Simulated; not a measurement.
**GaAs: a line through an energy map**

One line of a two-coordinate grid on GaAs (F-43m, No. 216; 2 atoms in the cell): volume per atom is varied, at length along [111] over the lengths across it = 0.886.

Computed with an electronic-structure code (DFT LDA, scalar-relativistic, plane waves, PAW, unless a step's input says otherwise).

17 further runs of the same task are left out: 1 that didn't finish, 16 set aside as unsound or not needed.

## Step 1: Starting point

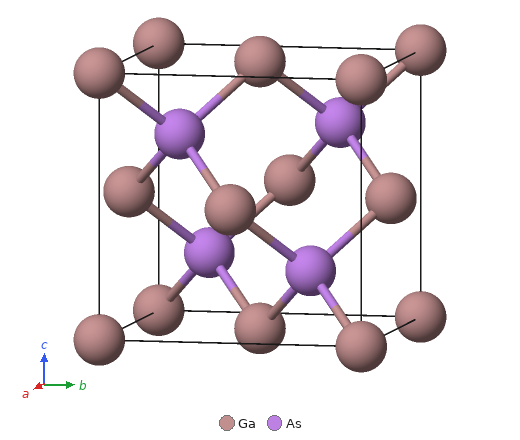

The starting structure, seen slightly off an axis (gallium pink, arsenic purple). Atoms on the faces are drawn again on the opposite ones. The cell drawn here is the conventional one.

As a file:

```xyz
2
Lattice="0.0000 2.8014 2.8014 2.8014 0.0000 2.8014 2.8014 2.8014 0.0000" Properties=species:S:1:pos:R:3 pbc="T T T"
Ga    0.0000    0.0000    0.0000
As    4.2021    4.2021    4.2021
```

It is the result of an earlier relaxation at this level (volume 21.98 Å³/atom; gap on the mesh: 0.49 eV).

## Step 2: What is varied

The energy is mapped over volume and the cell's shape.

- volume per atom: 7 values from 18.47 to 25.50 Å³
- length along [111] over the lengths across it, relative to the cubic cell: 7 values from 0.886 to 1.128

Nothing else is relaxed (fractional coordinates fixed). Energies count from the relaxed crystal. Points are written as (first, second).

## Step 3: The run at (18.47 Å³, 0.886)

Contents of input.yaml:

```yaml
crystal:
  lattice:
    - [0.0, 2.7516225966, 2.7516225966]
    - [2.7516225966, 0.0, 2.7516225966]
    - [2.5432330453, 2.5432330453, 0.2083895513]
  atoms:
    - { symbol: Ga, position: [0.0, 0.0, 0.0] }
    - { symbol: As, position: [0.75, 0.75, 0.75] }
basis:
  ecutwfc: 420
kpoints:
  mp_grid: { grid: [12, 12, 12] }
hamiltonian:
  xc: lda
  pseudopotentials: { kind: paw, paw: { folder: soft_1 } }
scf:
  occupations: { method: gaussian, width: 0.05 }
output:
  forces: true
  stress: true
  eigenvalues: true
```

Command:

```
$ dft run input.yaml --threads 1 --pin off --max-ram 2048MiB --backend cpu --events-out ev --progress --plain --runs-dir out
```

Output, cut to the lines that bear on the results:

```text
Warning: <dir> the record states the generating functional pbe (its physics header spells it `PBE`), which answers neither for hamiltonian.xc's functional nor for the lda family's — results may be inconsistent (PPs are generated against a specific XC)
[...]
Warning: RAYON_NUM_THREADS=1 ignored (pool sized by the plan → 1); use --threads N
[...]
Pseudopotentials: kind: paw
Pseudopotential: Ga, paw, valence charge 13, recommended cutoff 420 eV (normal), <dir>
Pseudopotential: As, paw, valence charge 15, recommended cutoff 420 eV (normal), <dir>
Functional definition: SPW92
[...]
Crystal: 2 atoms, lattice volume = 36.934 Å³
Basis set: ecut = 420 eV, 705 PW (Γ)
Bands: 18, of which v1, the nominal top of the filled ones, is band 14 counted from 1 (13 counted from 0)
Symmetry: 6 space group operations
Space group: R3m (ITA 160), of the structure as read, at distance tolerance 3.3e-5 Å
k-points: 189 of 1728 (time reversal used)
[...]
SCF iter   1: F=—  HF=-8480.801320 eV  |F-HF|=—  |Δ(HF+E_count)|=         —  Δρ=4.92e-2  dr2=6.47e-1  ethr=3.10e-3  ⟨swp⟩=5.6  Hψ=16687  notcnv=0
[...]
SCF iter   8: F=-8480.595559 eV  HF=-8480.595559 eV  |F-HF|=1.31e-9  |Δ(HF+E_count)|=   3.74e-8  Δρ=2.95e-6  dr2=1.80e-9  ethr=3.18e-10  ⟨swp⟩=4.7  Hψ=12734  notcnv=0
[...]
SCF converged after 8 iterations
Free energy (F): -8480.595559 eV
[...]
E sigma→0 (E₀):  -8480.595558 eV
Entropy (-TS):   -0.000000 eV (-0.000 meV/atom)
Fermi energy:    10.868656 eV
[...]
--- Forces (eV/Å), atoms counted from 1 ---
  atom   1  Ga    -1.74137479    -1.74137479     1.74137479
  atom   2  As     1.74138867     1.74138867    -1.74138867
[...]
--- Stress (GPa, compression-positive) ---
       22.393128      13.226374     -13.226374
       13.226374      22.393128     -13.226374
      -13.226374     -13.226374      22.393128
  P = ⅓ Tr σ = 22.3931 GPa (223.931 kbar)
--- Band table (eV; the first three rows and the last of 189) ---
  k-point 0: bands = ["-25.0578", "-25.0389", "-25.0389", "-25.0239", "-25.0239", "-4.9718", "-4.8538", "-4.8538", "-4.7189", "-4.7189", "-3.8232", "10.4578", "10.4578", "10.7644", "11.9547", "13.6655", "13.6655", "16.4458"]
[...]
```

It took 26 s on 1 thread of Arm Neoverse N1, shared host; peak memory 0.4 GiB.

That is 356 meV/atom from the zero.

## Step 4: Changed: accuracy low, ecutwfc left out

input.yaml, as its differences from that of step 3:

```diff
@@ -8,4 +8,2 @@
     - { symbol: As, position: [0.75, 0.75, 0.75] }
-basis:
-  ecutwfc: 420
 kpoints:
@@ -19,3 +17,4 @@
   forces: true
+  eigenvalues: true
   stress: true
-  eigenvalues: true
+accuracy: low
```

Command:

```
$ dft run input.yaml --threads 1 --pin off --max-ram 2048MiB --backend cpu --events-out ev --progress --plain --runs-dir out
```

Output, cut to the lines that bear on the results:

```text
Warning: <dir> the record states the generating functional pbe (its physics header spells it `PBE`), which answers neither for hamiltonian.xc's functional nor for the lda family's — results may be inconsistent (PPs are generated against a specific XC)
[...]
Warning: RAYON_NUM_THREADS=1 ignored (pool sized by the plan → 1); use --threads N
[...]
[... 4 set-up lines as earlier in the session ...]
[...]
Crystal: 2 atoms, lattice volume = 36.934 Å³
Basis set: ecut = 420 eV, 705 PW (Γ)
Bands: 18, of which v1, the nominal top of the filled ones, is band 14 counted from 1 (13 counted from 0)
[... 2 set-up lines as earlier in the session ...]
k-points: 189 of 1728 (time reversal used)
[...]
SCF iter   1: F=—  HF=-8480.801320 eV  |F-HF|=—  |Δ(HF+E_count)|=         —  Δρ=4.92e-2  dr2=6.47e-1  ethr=3.10e-3  ⟨swp⟩=5.6  Hψ=16687  notcnv=0
[...]
SCF iter   8: F=-8480.595559 eV  HF=-8480.595559 eV  |F-HF|=1.31e-9  |Δ(HF+E_count)|=   3.74e-8  Δρ=2.95e-6  dr2=1.80e-9  ethr=3.18e-10  ⟨swp⟩=4.7  Hψ=12734  notcnv=0
[...]
SCF converged after 8 iterations
Free energy (F): -8480.595559 eV
[...]
E sigma→0 (E₀):  -8480.595558 eV
Entropy (-TS):   -0.000000 eV (-0.000 meV/atom)
Fermi energy:    10.868656 eV
[...]
--- Forces (eV/Å), atoms counted from 1 ---
  atom   1  Ga    -1.74137479    -1.74137479     1.74137479
  atom   2  As     1.74138867     1.74138867    -1.74138867
[...]
--- Stress (GPa, compression-positive) ---
       22.393128      13.226374     -13.226374
       13.226374      22.393128     -13.226374
      -13.226374     -13.226374      22.393128
  P = ⅓ Tr σ = 22.3931 GPa (223.931 kbar)
--- Band table (eV; the first three rows and the last of 189) ---
  k-point 0: bands = ["-25.0578", "-25.0389", "-25.0389", "-25.0239", "-25.0239", "-4.9718", "-4.8538", "-4.8538", "-4.7189", "-4.7189", "-3.8232", "10.4578", "10.4578", "10.7644", "11.9547", "13.6655", "13.6655", "16.4458"]
[...]
```

It took 27 s on 1 thread of Arm Neoverse N1, shared host; peak memory 0.4 GiB.

| run | ending | energy change | pressure (GPa) | gap (eV) | force (eV/Å) | cycles | time |
| --- | --- | --- | --- | --- | --- | --- | --- |
| step 3 | converged | 0 | 22.4 | 0.21 | 3.02 | 8 | 26 s |
| variant | converged | 0.0 meV/atom | 22.4 | 0.21 | 3.02 | 8 | 27 s |

The changed keys (accuracy and ecutwfc) make no visible difference here (energy 0.0 meV/atom).

## Step 5: Grid point (19.64 Å³, 0.886)

input.yaml, as its differences from that of step 3:

```diff
@@ -2,5 +2,5 @@
   lattice:
-    - [0.0, 2.7516225966, 2.7516225966]
-    - [2.7516225966, 0.0, 2.7516225966]
-    - [2.5432330453, 2.5432330453, 0.2083895513]
+    - [0.0, 2.8086906727, 2.8086906727]
+    - [2.8086906727, 0.0, 2.8086906727]
+    - [2.5959791657, 2.5959791657, 0.2127115069]
   atoms:
```

Command:

```
$ dft run input.yaml --threads 1 --pin off --max-ram 2048MiB --backend cpu --events-out ev --progress --plain --runs-dir out
```

Output, cut to the lines that bear on the results:

```text
Warning: <dir> the record states the generating functional pbe (its physics header spells it `PBE`), which answers neither for hamiltonian.xc's functional nor for the lda family's — results may be inconsistent (PPs are generated against a specific XC)
[...]
Warning: RAYON_NUM_THREADS=1 ignored (pool sized by the plan → 1); use --threads N
[...]
[... 4 set-up lines as earlier in the session ...]
[...]
Crystal: 2 atoms, lattice volume = 39.280 Å³
Basis set: ecut = 420 eV, 771 PW (Γ)
Bands: 18, of which v1, the nominal top of the filled ones, is band 14 counted from 1 (13 counted from 0)
[... 1 set-up line as earlier in the session ...]
Space group: R3m (ITA 160), of the structure as read, at distance tolerance 3.4e-5 Å
k-points: 189 of 1728 (time reversal used)
[...]
SCF iter   1: F=—  HF=-8481.048191 eV  |F-HF|=—  |Δ(HF+E_count)|=         —  Δρ=4.67e-2  dr2=6.04e-1  ethr=3.10e-3  ⟨swp⟩=5.7  Hψ=16637  notcnv=0
[...]
SCF iter   8: F=-8480.855407 eV  HF=-8480.855407 eV  |F-HF|=4.31e-10  |Δ(HF+E_count)|=   5.40e-9  Δρ=2.42e-6  dr2=1.11e-9  ethr=2.33e-10  ⟨swp⟩=4.1  Hψ=12376  notcnv=0
[...]
SCF converged after 8 iterations
Free energy (F): -8480.855407 eV
[...]
E sigma→0 (E₀):  -8480.855406 eV
Entropy (-TS):   -0.000002 eV (-0.001 meV/atom)
Fermi energy:    9.800666 eV
[...]
--- Forces (eV/Å), atoms counted from 1 ---
  atom   1  Ga    -1.42746606    -1.42746606     1.42746606
  atom   2  As     1.42747566     1.42747566    -1.42747566
[...]
--- Stress (GPa, compression-positive) ---
       13.538986      10.967611     -10.967611
       10.967611      13.538986     -10.967611
      -10.967611     -10.967611      13.538986
  P = ⅓ Tr σ = 13.5390 GPa (135.390 kbar)
--- Band table (eV; the first three rows and the last of 189) ---
  k-point 0: bands = ["-25.9057", "-25.8921", "-25.8921", "-25.8793", "-25.8793", "-5.7331", "-5.6391", "-5.6391", "-5.5273", "-5.5273", "-4.2765", "9.5002", "9.5002", "9.7194", "10.5910", "12.7222", "12.7222", "15.2787"]
[...]
```

Wall time 27 s (1 thread of Arm Neoverse N1, shared host); peak memory 0.41 GiB.

On the map this point reads 226 meV/atom.

## Step 6: The run at (20.81 Å³, 0.886)

input.yaml, as its differences from that of step 5:

```diff
@@ -2,5 +2,5 @@
   lattice:
-    - [0.0, 2.8086906727, 2.8086906727]
-    - [2.8086906727, 0.0, 2.8086906727]
-    - [2.5959791657, 2.5959791657, 0.2127115069]
+    - [0.0, 2.8634835329, 2.8634835329]
+    - [2.8634835329, 0.0, 2.8634835329]
+    - [2.64662238, 2.64662238, 0.2168611529]
   atoms:
```

Command:

```
$ dft run input.yaml --threads 1 --pin off --max-ram 2048MiB --backend cpu --events-out ev --progress --plain --runs-dir out
```

Output, cut to the lines that bear on the results:

```text
[...]
SCF converged after 8 iterations
Free energy (F): -8481.003010 eV
[...]
E sigma→0 (E₀):  -8481.003008 eV
Entropy (-TS):   -0.000004 eV (-0.002 meV/atom)
Fermi energy:    8.848925 eV
[...]
--- Forces (eV/Å), atoms counted from 1 ---
  atom   1  Ga    -1.16849123    -1.16849123     1.16849123
  atom   2  As     1.16849713     1.16849713    -1.16849713
[...]
--- Stress (GPa, compression-positive) ---
        6.962037       9.144532      -9.144532
        9.144532       6.962037      -9.144532
       -9.144532      -9.144532       6.962037
  P = ⅓ Tr σ = 6.9620 GPa (69.620 kbar)
--- Band table (eV; the first three rows and the last of 189) ---
  k-point 0: bands = ["-26.6691", "-26.6598", "-26.6598", "-26.6484", "-26.6484", "-6.4289", "-6.3519", "-6.3519", "-6.2588", "-6.2588", "-4.6766", "8.6546", "8.6546", "8.7777", "9.3804", "11.8817", "11.8817", "14.2489"]
[...]
```

It took 27 s on 1 thread of Arm Neoverse N1, shared host; peak memory 0.42 GiB.

Energy on the map's scale: 152 meV/atom.

(Continued in part 2 of 2.)
